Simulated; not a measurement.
## Charge state 0 of C_O in SiO2 (P3_121)

Wanted: the geometry of C_O at charge 0 in SiO2 (P3_121), and the states that it brings. We take a cell of 72 host atoms with 1 O taken out and 1 C put in.

Method: plane-wave PAW DFT, r2SCAN; relaxation and single points of a defect supercell.

## 1. The structure

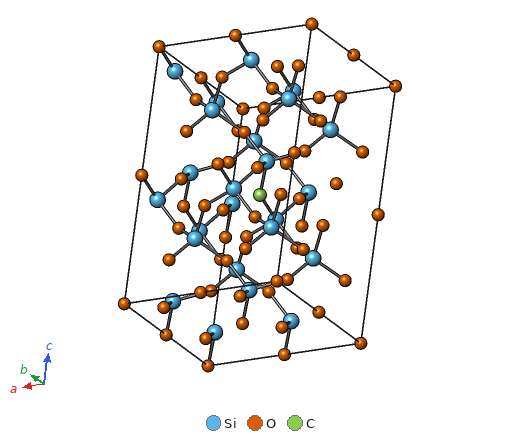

The starting structure, seen from a free direction (silicon blue, oxygen orange, carbon green). Bonds to atoms that aren't drawn are left out. Some periodic images of atoms are drawn too.

The cell holds 72 atoms: 24 Si, 47 O and 1 C. Cell: a = 9.842 Å, b = 9.842 Å, c = 10.833 Å, α = 90.0°, β = 90.0°, γ = 120.0°. It derives from SiO2 (space group P3_121). Nearest the centre at fractional (0.293, 0.428, 0.559): C14 at 0.00 Å, Si10 at 1.61 Å, Si30 at 1.62 Å, O16 at 2.62 Å, O34 at 2.62 Å, O9 at 2.62 Å, O35 at 2.64 Å, O4 at 2.65 Å.

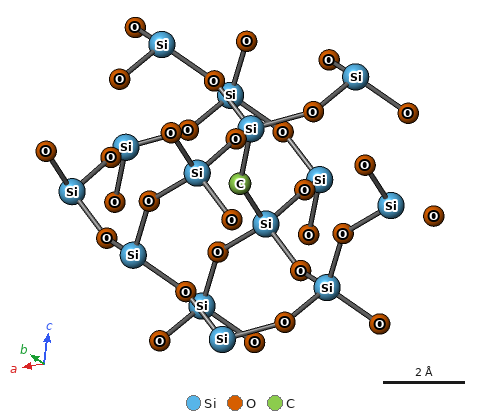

The atoms within 5 Å of the centre. Bonds to atoms that aren't drawn are left out.

Structure file:

```xyz
72
Lattice="9.8422 0.0000 0.0000 -4.9211 8.5236 0.0000 0.0000 0.0000 10.8331" Properties=species:S:1:pos:R:3 pbc="T T T"
Si    1.3066    2.2631    0.0000
Si   -1.1539    1.9987    3.6110
Si    2.3079    0.0000    1.8055
O     0.3072    1.7610    4.2497
O     0.7818    3.6474    0.6387
O    -1.0891    3.1152    2.4442
O     1.3715    1.1466    1.1668
O     3.2424    0.6144    2.9723
O     2.7678    2.5008    4.7778
Si    1.3066    2.2631    5.4165
Si   -1.1539    1.9987    9.0276
Si    2.3079    0.0000    7.2220
O     0.3072    1.7610    9.6663
C     0.7818    3.6474    6.0552
O    -1.0891    3.1152    7.8608
O     1.3715    1.1466    6.5833
O     3.2424    0.6144    8.3889
O     2.7678    2.5008   10.1944
Si   -1.1539    6.5249    0.0000
Si   -3.6145    6.2605    3.6110
Si   -0.1527    4.2618    1.8055
O    -2.1533    6.0228    4.2497
O    -1.6787    7.9092    0.6387
O    -3.5496    7.3770    2.4442
O    -1.0891    5.4084    1.1668
O     0.7818    4.8762    2.9723
O     0.3072    6.7626    4.7778
Si   -1.1539    6.5249    5.4165
Si   -3.6145    6.2605    9.0276
Si   -0.1527    4.2618    7.2220
O    -2.1533    6.0228    9.6663
O    -1.6787    7.9092    6.0552
O    -3.5496    7.3770    7.8608
O    -1.0891    5.4084    6.5833
O     0.7818    4.8762    8.3889
O     0.3072    6.7626   10.1944
Si    6.2277    2.2631    0.0000
Si    3.7672    1.9987    3.6110
Si    7.2290    0.0000    1.8055
O     5.2283    1.7610    4.2497
O     5.7029    3.6474    0.6387
O     3.8320    3.1152    2.4442
O     6.2926    1.1466    1.1668
O     8.1635    0.6144    2.9723
O     7.6889    2.5008    4.7778
Si    6.2277    2.2631    5.4165
Si    3.7672    1.9987    9.0276
Si    7.2290    0.0000    7.2220
O     5.2283    1.7610    9.6663
O     5.7029    3.6474    6.0552
O     3.8320    3.1152    7.8608
O     6.2926    1.1466    6.5833
O     8.1635    0.6144    8.3889
O     7.6889    2.5008   10.1944
Si    3.7672    6.5249    0.0000
Si    1.3066    6.2605    3.6110
Si    4.7684    4.2618    1.8055
O     2.7678    6.0228    4.2497
O     3.2424    7.9092    0.6387
O     1.3715    7.3770    2.4442
O     3.8320    5.4084    1.1668
O     5.7029    4.8762    2.9723
O     5.2283    6.7626    4.7778
Si    3.7672    6.5249    5.4165
Si    1.3066    6.2605    9.0276
Si    4.7684    4.2618    7.2220
O     2.7678    6.0228    9.6663
O     3.2424    7.9092    6.0552
O     1.3715    7.3770    7.8608
O     3.8320    5.4084    6.5833
O     5.7029    4.8762    8.3889
O     5.2283    6.7626   10.1944
```

Known beforehand: the electronic dielectric constant, (2.49, 2.49, 2.52), and the static one, (4.64, 4.64, 4.86), computed on the host (DFPT, PBEsol, on the r2SCAN cell), and a cell off the functional's own equilibrium shifts the ionic part.

The cell's shortest repeat is 9.8 Å.

Spin is on, and the cell's moment is fixed at 2 μB.

## 2. Geometry, r2SCAN

Each atom starts 0.05 Å or so off its site in a random direction. Forces are taken at one point at (¼, ¼, ¼). The moment is locked at 2 μB to get this spin state; other moments, where tried, are runs of their own.

Contents of q0_M2.relax/input.yaml:

```yaml
crystal:
  lattice:
    - [4.92110207, 0.0, 0.0]
    - [-2.46055103, 4.2617994, 0.0]
    - [0.0, 0.0, 5.41653476]
  atoms:
    - { symbol: Si, position: [0.53102872, 0.53102872, 0.0] }
    - { symbol: Si, position: [0.0, 0.46897128, 0.66666667] }
    - { symbol: Si, position: [0.46897128, 0.0, 0.33333333] }
    - { symbol: O, position: [0.26903805, 0.413213, 0.78458424] }
    - { symbol: O, position: [0.586787, 0.85582505, 0.11791757] }
    - { symbol: O, position: [0.14417495, 0.73096195, 0.4512509] }
    - { symbol: O, position: [0.413213, 0.26903805, 0.21541576] }
    - { symbol: O, position: [0.73096195, 0.14417495, 0.5487491] }
    - { symbol: O, position: [0.85582505, 0.586787, 0.88208243] }
  supercell: [2, 2, 2]
  defects: [{ substitution: { at: 13, symbol: C } }]
basis:
  ecutwfc: 500
  xc_grid: 2
hamiltonian:
  xc: r2scan
  pseudopotentials: { kind: paw, paw: { folder: soft_1 } }
kpoints:
  mp_grid: { grid: [1, 1, 1], shift: [0.25, 0.25, 0.25] }
magnetization:
  spin_polarized: true
  initial_magnetization: 2
  spin_locking: { lock_magnetization: hard }
scf:
  occupations: { method: fixed }
  max_iter: 100
output:
  forces: true
  charged_corrections: { epsilon: [2.49, 2.49, 2.52], static_epsilon: [4.64, 4.64, 4.86] }
relax:
  f_tol: 0.02
  max_steps: 80
  random_displacement: { amplitude: 0.05, seed: 3749 }
checkpoint:
  write: "../q0_M2.relax.run"
  compress: false
  write_wavefunctions: true
  write_every: 100000
```

Started as:

```sh
$ dft run input.yaml --threads 4 --pin off --max-ram 15073MiB --backend cpu --events-out ev --progress --plain --runs-dir out
```

Numbers of over 12 decimals in the logs are rounded to 6 here.

What it wrote:

```text
[... repeated set-up lines and file paths are left out, and long positions are rounded to six places ...]
Warning: This run holds its total moment fixed (magnetization.spin_locking.lock_magnetization: hard) and mixes its density by anderson or broyden (scf.mixing.algorithm, typed or taken by auto). [...]
Engine: dft, aarch64-unknown-linux-gnu
Pseudopotentials: kind: paw
Pseudopotential: Si, paw, valence charge 4, recommended cutoff 500 eV (meta_gga), soft_1/Si.paw
Pseudopotential: O, paw, valence charge 6, recommended cutoff 500 eV (meta_gga), soft_1/O.paw
Pseudopotential: C, paw, valence charge 4, recommended cutoff 500 eV (meta_gga), soft_1/C.paw
Functional definition: r2SCAN
  parameter k0 = 0.174
  parameter k1 = 0.065
  parameter a1 = 4.9479
  exchange = r2scan_x(k0 = k0, k1 = k1, a1 = a1)
  correlation = r2scan_c
Crystal: 72 atoms, lattice volume = 908.797 Å³
Basis set: ecut = 500 eV, 23025 PW (Γ), exchange–correlation on 144×144×160 points (8 copies of the dense FFT grid, shifted against one another)
Bands: 264, of which v1, the nominal top of the filled ones, is band 191 counted from 1 (190 counted from 0)
Symmetry: 1 space group operations
k-points: 1
Non-local potential: Si, projectors of the file, l = 0: 2, l = 1: 2, l = 2: 1
Non-local potential: O, projectors of the file, l = 0: 2, l = 1: 2, l = 2: 1
Non-local potential: C, projectors of the file, l = 0: 2, l = 1: 2, l = 2: 1
PAW form: soft (Blöchl's): semilocal exchange-correlation on the pseudo side does not see the compensation charge
PAW frozen core: Si, regenerated for the run's functional (the file was generated under x = pbe(κ = 0.804, μ = 0.219515), c = pbe(β = 0.066725))
PAW frozen core: O, regenerated for the run's functional (the file was generated under x = pbe(κ = 0.804, μ = 0.219515), c = pbe(β = 0.066725))
PAW frozen core: C, regenerated for the run's functional (the file was generated under x = pbe(κ = 0.804, μ = 0.219515), c = pbe(β = 0.066725))
PAW one-centre angular grid: Si, 302 points (default); XC on 160 Gauss nodes
PAW one-centre angular grid: O, 302 points (default); XC on 160 Gauss nodes
PAW one-centre angular grid: C, 302 points (default); XC on 219 of its mesh's 2255 points in the sphere
Initial density: superposition of atomic densities (chi_scale 0.1, normalization cell, long waves kept (reshape's long-wave potential 0.24 eV rms))
Starting moments: Σ|m| = 2 μB on 72 of 72 sites
Initial wavefunctions: pseudopotential atomic-orbital guess
Functional: x = r2scan, c = r2scan; τ floored in thin density (d = 2e-4 eV/Å³)
SCF iter   1: F=—  HF=-42424.494501 eV  |F-HF|=—  |Δ(HF+E_count)|=         —  Δρ=6.61e-2 (↑6.61e-2 ↓6.52e-2)  dr2=1.42e2  dr2_τ=4.18e0  dr2_m=7.77e-1  M=2.000 μB ∫|m|=2.070 μB  β_m=1.20  ethr=3.10e-3  ⟨swp⟩=6.0  Hψ=1724  notcnv=0  defer=138
preconditioner: auto → Resta (q_TF=auto, 2.361 Å⁻¹)  ε∞=2.6  [insulator: Δε(μ)=0.274 eV  Ē_g=18.996 eV  n_scr=212 (ndim 8)  ℏωp=24.1 eV  f_vac=0.003  ε∞_Penn≈2.6]
spin=Collinear: Resta preconditioning applied to the charge; magnetization (m = ρ↑ − ρ↓) channel mixes plain (no charge-response kernel on spin).
SCF iter   2: F=—  HF=-42397.674009 eV  |F-HF|=—  |Δ(HF+E_count)|=    2.68e1  Δρ=3.32e-2 (↑3.25e-2 ↓3.32e-2)  dr2=3.70e1  dr2_τ=4.13e-1  dr2_m=5.27e-2  M=2.000 μB ∫|m|=2.215 μB  β_m=1.20  ethr=3.10e-3  ⟨swp⟩=4.0  Hψ=1083  notcnv=0  defer=141  κ⁻¹=1.0e0(r=1)
SCF iter   3: F=—  HF=-42395.907366 eV  |F-HF|=—  |Δ(HF+E_count)|=    1.77e0  Δρ=1.66e-2 (↑1.65e-2 ↓1.66e-2)  dr2=4.94e0  dr2_τ=6.11e0  dr2_m=4.52e-2  M=2.000 μB ∫|m|=2.375 μB  β_m=1.20  ethr=3.10e-3  ⟨swp⟩=3.0  Hψ=785  notcnv=0  defer=140  κ⁻¹=8.9e-2(r=2)
SCF iter   4: F=—  HF=-42395.254797 eV  |F-HF|=—  |Δ(HF+E_count)|=   6.53e-1  Δρ=1.24e-2 (↑1.23e-2 ↓1.24e-2)  dr2=2.58e0  dr2_τ=5.44e-2  dr2_m=2.18e-3  M=2.000 μB ∫|m|=2.134 μB  β_m=1.20  ethr=1.29e-3  ⟨swp⟩=2.5  Hψ=839  notcnv=0  defer=141  κ⁻¹=1.3e-2(r=3)
SCF iter   5: F=—  HF=-42395.649113 eV  |F-HF|=—  |Δ(HF+E_count)|=   3.94e-1  Δρ=4.30e-3 (↑4.30e-3 ↓4.25e-3)  dr2=3.04e-1  dr2_τ=8.80e-3  dr2_m=5.34e-3  M=2.000 μB ∫|m|=2.107 μB  β_m=1.20  ethr=6.75e-4  ⟨swp⟩=2.5  Hψ=686  notcnv=0  defer=142  κ⁻¹=9.5e-3(r=4)
SCF iter   6: F=—  HF=-42395.738870 eV  |F-HF|=—  |Δ(HF+E_count)|=   8.98e-2  Δρ=1.18e-3 (↑1.04e-3 ↓1.18e-3)  dr2=3.64e-2  dr2_τ=7.55e-4  dr2_m=4.30e-4  M=2.000 μB ∫|m|=2.102 μB  β_m=1.20  ethr=7.95e-5  ⟨swp⟩=2.5  Hψ=695  notcnv=0  defer=142  κ⁻¹=3.5e-4(r=5)
SCF iter   7: F=—  HF=-42395.751684 eV  |F-HF|=—  |Δ(HF+E_count)|=   1.28e-2  Δρ=6.13e-4 (↑6.13e-4 ↓5.93e-4)  dr2=8.93e-3  dr2_τ=2.02e-4  dr2_m=5.59e-5  M=2.000 μB ∫|m|=2.096 μB  β_m=1.20  ethr=9.54e-6  ⟨swp⟩=3.0  Hψ=833  notcnv=0  defer=142  κ⁻¹=8.8e-5(r=6)
SCF iter   8: F=—  HF=-42395.757654 eV  |F-HF|=—  |Δ(HF+E_count)|=   5.97e-3  Δρ=3.10e-4 (↑2.76e-4 ↓3.10e-4)  dr2=1.83e-3  dr2_τ=4.70e-5  dr2_m=2.67e-5  M=2.000 μB ∫|m|=2.091 μB  β_m=1.20  ethr=2.34e-6  ⟨swp⟩=2.5  Hψ=685  notcnv=0  defer=142  κ⁻¹=1.1e-5(r=7)
SCF iter   9: F=—  HF=-42395.759146 eV  |F-HF|=—  |Δ(HF+E_count)|=   1.49e-3  Δρ=1.29e-4 (↑1.29e-4 ↓1.19e-4)  dr2=3.78e-4  dr2_τ=6.93e-6  dr2_m=7.93e-6  M=2.000 μB ∫|m|=2.091 μB  β_m=1.20  ethr=4.79e-7  ⟨swp⟩=2.0  Hψ=684  notcnv=0  defer=142  κ⁻¹=4.0e-6(r=8)
SCF iter  10: F=—  HF=-42395.759440 eV  |F-HF|=—  |Δ(HF+E_count)|=   2.94e-4  Δρ=4.30e-5 (↑4.08e-5 ↓4.30e-5)  dr2=4.03e-5  dr2_τ=9.04e-7  dr2_m=8.28e-7  M=2.000 μB ∫|m|=2.090 μB  β_m=1.20  ethr=9.89e-8  ⟨swp⟩=2.5  Hψ=675  notcnv=0  defer=142  κ⁻¹=1.3e-6(r=8)
SCF iter  11: F=-42395.759472 eV  HF=-42395.759467 eV  |F-HF|=5.83e-6  |Δ(HF+E_count)|=   2.64e-5  Δρ=2.15e-5 (↑2.15e-5 ↓2.10e-5)  dr2=9.77e-6  dr2_τ=2.33e-7  dr2_m=1.41e-7  M=2.000 μB ∫|m|=2.090 μB  ethr=2.62e-9  ⟨swp⟩=4.5  Hψ=1589  notcnv=0
SCF 1 converged in 11 iterations: F = -42395.759472 eV  dr2 = 9.77e-6
  greatest PAW one-centre occupation: 0.874 electrons in one spin orbital (limit 2), on the O atom at site 24 (counted from 0), in its partial waves of l = 0
relax step   1: F+E_penalty+E_count = -42395.75947234 eV  Δ(F+E_penalty+E_count) = +0.000e0 eV  max|allowed force component| = 8.474e0 eV/Å  Δτ_max = 0.0000 Å  (11 SCF iters, dr2 threshold 1.00e-5 eV, accepted)
[... the SCF cycles and remarks between the steps are left out from here to the last step ...]
relax step   2: F+E_penalty+E_count = -42398.29116780 eV  Δ(F+E_penalty+E_count) = -2.532e0 eV  max|allowed force component| = 4.265e0 eV/Å  Δτ_max = 0.0845 Å  (7 SCF iters, dr2 threshold 1.00e-4 eV, accepted)
relax step   3: F+E_penalty+E_count = -42399.69909448 eV  Δ(F+E_penalty+E_count) = -1.408e0 eV  max|allowed force component| = 6.195e-1 eV/Å  Δτ_max = 0.1857 Å  (8 SCF iters, dr2 threshold 1.00e-4 eV, accepted)
relax step   4: F+E_penalty+E_count = -42399.82963827 eV  Δ(F+E_penalty+E_count) = -1.305e-1 eV  max|allowed force component| = 5.823e-1 eV/Å  Δτ_max = 0.2000 Å  (8 SCF iters, dr2 threshold 2.40e-5 eV, accepted)
relax step   5: F+E_penalty+E_count = -42399.88416646 eV  Δ(F+E_penalty+E_count) = -5.453e-2 eV  max|allowed force component| = 1.418e-1 eV/Å  Δτ_max = 0.1626 Å  (7 SCF iters, dr2 threshold 2.12e-5 eV, accepted)
relax step   6: F+E_penalty+E_count = -42399.88629844 eV  Δ(F+E_penalty+E_count) = -2.132e-3 eV  max|allowed force component| = 1.077e-2 eV/Å  Δτ_max = 0.0161 Å  (7 SCF iters, dr2 threshold 1.26e-6 eV, accepted)
iter 1 solved again at ethr=1.14e-10 eV; its pass at ethr=3.10e-3 eV (dr2=4.36e-7 eV) is discarded
SCF iter   1: F=—  HF=-42399.886298 eV  |F-HF|=—  |Δ(HF+E_count)|=         —  Δρ=4.52e-6 (↑4.49e-6 ↓4.52e-6)  dr2=4.36e-7  dr2_τ=1.25e-8  dr2_m=2.76e-9  M=2.000 μB ∫|m|=2.088 μB  β_m=1.20  ethr=1.14e-10  ⟨swp⟩=1.0  Hψ=1202  notcnv=0  defer=136
SCF iter   2: F=—  HF=-42399.886298 eV  |F-HF|=—  |Δ(HF+E_count)|=   2.72e-7  Δρ=3.34e-6 (↑3.33e-6 ↓3.34e-6)  dr2=2.66e-7  dr2_τ=6.20e-9  dr2_m=1.35e-10  M=2.000 μB ∫|m|=2.088 μB  β_m=1.20  ethr=1.14e-10  ⟨swp⟩=1.5  Hψ=536  notcnv=0  defer=136  κ⁻¹=1.0e0(r=1)
SCF iter   3: F=-42399.886299 eV  HF=-42399.886298 eV  |F-HF|=2.29e-8  |Δ(HF+E_count)|=   3.74e-7  Δρ=8.40e-7 (↑8.40e-7 ↓8.14e-7)  dr2=2.61e-8  dr2_τ=4.10e-10  dr2_m=7.43e-10  M=2.000 μB ∫|m|=2.088 μB  ethr=2.62e-11  ⟨swp⟩=2.0  Hψ=1597  notcnv=0
SCF 7 converged in 3 iterations: F = -42399.886299 eV  dr2 = 2.61e-8
relax step   7: F+E_penalty+E_count = -42399.88629852 eV  Δ(F+E_penalty+E_count) = -8.223e-8 eV  max|allowed force component| = 1.074e-2 eV/Å  Δτ_max = 0.0000 Å  (3 SCF iters, accepted)
NSCF: frozen V_eff on 1 k-points
the band table was solved once a step of the walk had ended and its energy, with any forces and stress, was formed, with the checks that follow a solve (2882 applications of the Hamiltonian). They found nothing against the state; [...]
iter 1 solved again at ethr=6.84e-12 eV; its pass at ethr=3.10e-3 eV (dr2=2.61e-8 eV) is discarded
SCF iter   1: F=—  HF=-42399.886298 eV  |F-HF|=—  |Δ(HF+E_count)|=         —  Δρ=8.41e-7 (↑8.41e-7 ↓8.15e-7)  dr2=2.62e-8  dr2_τ=4.10e-10  dr2_m=7.43e-10  M=2.000 μB ∫|m|=2.088 μB  β_m=1.20  ethr=6.84e-12  ⟨swp⟩=1.0  Hψ=1468  notcnv=0
SCF iter   2: F=-42399.886299 eV  HF=-42399.886299 eV  |F-HF|=1.43e-8  |Δ(HF+E_count)|=   1.13e-8  Δρ=5.64e-7 (↑5.64e-7 ↓5.64e-7)  dr2=1.53e-8  dr2_τ=1.14e-10  dr2_m=2.89e-11  M=2.000 μB ∫|m|=2.088 μB  ethr=6.84e-12  ⟨swp⟩=3.0  Hψ=1205  notcnv=0
SCF 8 converged in 2 iterations: F = -42399.886299 eV  dr2 = 1.53e-8
NSCF: frozen V_eff on 1 k-points
the band table was solved once a step of the walk had ended and its energy, with any forces and stress, was formed, with the checks that follow a solve (1858 applications of the Hamiltonian). They found nothing against the state; [...]
SCF converged after 2 iterations
Stability not checked: this state was not tested for a lower state beside it, because the mixer in use, unlike msr1, does not test its closes by its own steps (another_mixer; see scf.mixing.algorithm and scf.lower_state_search)
Magnetization: 2.0000 μB (192.0000 up, 190.0000 down)
Absolute magnetization: 2.0897 μB (∫|ρ↑−ρ↓|, with the PAW one-centre terms)
Spin contamination: 0.0108 ħ² per cell (⟨S²⟩ above its minimum at these occupations)
Per-site moments (μB) at R_I (Å): [(2.1710091056808103e-6, 0.665372), (-7.655757489534524e-5, 0.664051), (7.811699723705478e-6, 0.663950), [... 69 left out ...]
Free energy (F): -42399.886299 eV
Harris-Foulkes:  -42399.886299 eV  (|F-HF|=1.43e-8)
Internal energy: -42399.886299 eV  (E = F + TS)
E sigma→0 (E₀):  -42399.886299 eV
Fermi energy:    3.338628 (↑ 3.338628, ↓ 2.183249) eV
--- Per-component energies (eV) ---
  E_band       = -1905.792912
  E_kinetic    = 9315.084611
  E_local      = -23186.605316  (includes V_loc(G=0)·N_el)
  E_nonlocal   = 2964.499926
  E_hartree    = 8515.784158
  E_xc         = -4696.883410
  E_vxc        = -6183.641873  (∫ρ·V_xc dr)
  E_paw        = -20340.509130  (= ΣΔE_a)
  E_vpaw       = -2232.303195  (= ΣTr[D̂ρ^β])
  E_aug_tail   = 0.013323  (compensation charges beyond the density's cutoff)
  E_vtau       = 385.591331  (kinetic-family band-sum trace: ∫τ·v_τ [+ j·A + Jᵃ·Aᵃ] dr)
  E_ewald      = -14967.910058
  E_core_change = -3.360401  (= ΣΔE_core)
  E_smearing   = -0.000000  (= −TS)
  E_closure    = -0.000000  (closes the sum)
  Σ components = -42399.886299   (vs F -42399.886299, Δ=0.00e0)
--- Forces (eV/Å), atoms counted from 1 ---
  atom   1  Si     0.00277211     0.00063089    -0.00155661
  atom   2  Si    -0.00583615    -0.00015501    -0.00089479
  [... 1 atom left out ...]
  atom   4  O      0.00431578     0.00406961     0.00121395
  [... 4 atoms left out ...]
  atom   9  O     -0.00456361     0.00097504    -0.00220188
  atom  10  Si     0.00987931    -0.01072177    -0.00049897
  [... 3 atoms left out ...]
  atom  14  C      0.00234958    -0.00069855    -0.00016898
  atom  15  O     -0.00473394    -0.00315112     0.00316833
  atom  16  O     -0.00052635    -0.00247215     0.00378206
  [... 9 atoms left out ...]
  atom  26  O     -0.00073947     0.00079356    -0.00125884
  [... 3 atoms left out ...]
  atom  30  Si     0.00023205    -0.00912758    -0.00201211
  [... 3 atoms left out ...]
  atom  34  O     -0.00108939     0.00585175    -0.00314809
  atom  35  O     -0.00126053     0.00044075    -0.00128646
  [... 37 atoms left out ...]
  max |Σ_I F_I| component: 2.36e-3 eV/Å
--- Band table (eV) ---
  k-point 0 ↑: bands = ["-18.1626", "-18.0219", "-17.9959", "-17.9383", [... 256 left out ...] "14.8932", "14.9915", "15.0395", "15.0701"]
  k-point 0 ↓: bands = ["-18.1591", "-18.0188", "-17.9922", "-17.9340", [... 256 left out ...] "14.9300", "15.0197", "15.0826", "15.0888"]
--- Relaxed structure (7 steps of the walk, 7 accepted, 0 SCFs on fresh bases) ---
  F+E_penalty+E_count = -42399.88629852 eV   max|allowed force component| = 1.074e-2 eV/Å
  atoms:
    - { symbol: Si, position: [0.268935, 0.269602, -0.000381] }
    - { symbol: Si, position: [0.002389, 0.231026, 0.331130] }
    [... 1 atom left out ...]
    - { symbol: O, position: [0.137084, 0.197506, 0.382420] }
    [... 4 atoms left out ...]
    - { symbol: O, position: [0.429836, 0.276995, 0.440386] }
    - { symbol: Si, position: [0.266871, 0.256092, 0.492185] }
    [... 3 atoms left out ...]
    - { symbol: C, position: [0.297974, 0.436980, 0.556780] }
    - { symbol: O, position: [0.067018, 0.374731, 0.732632] }
    - { symbol: O, position: [0.200243, 0.129762, 0.604403] }
    [... 9 atoms left out ...]
    - { symbol: O, position: [0.362830, 0.570269, 0.276709] }
    [... 3 atoms left out ...]
    - { symbol: Si, position: [0.229431, 0.514368, 0.676176] }
    [... 3 atoms left out ...]
    - { symbol: O, position: [0.199709, 0.648356, 0.617166] }
    - { symbol: O, position: [0.357732, 0.581702, 0.786190] }
    [... 37 atoms left out ...]
```

Elapsed: 4.7 min, on 4 threads of Arm Neoverse V1, shared host; peak memory 3.6 GiB.

(Part 1 of 2 ends here.)

[Logs are printed without paths, hosts, clocks, repeated set-up lines and the standing remarks that a program may print on its own settings, such as how far it seeks lower states.]

[Hosts, paths, dates, database ids (printed as entryN), source tags and the programs' standing remarks are cut or masked in the printed files.]

[A defect's name tells the site on which it was built; relaxed atoms can leave that site.]

[For some hosts the program warned that the k-mesh of the response run may be too coarse for force constants and the static dielectric constant; such warnings are not shown here.]
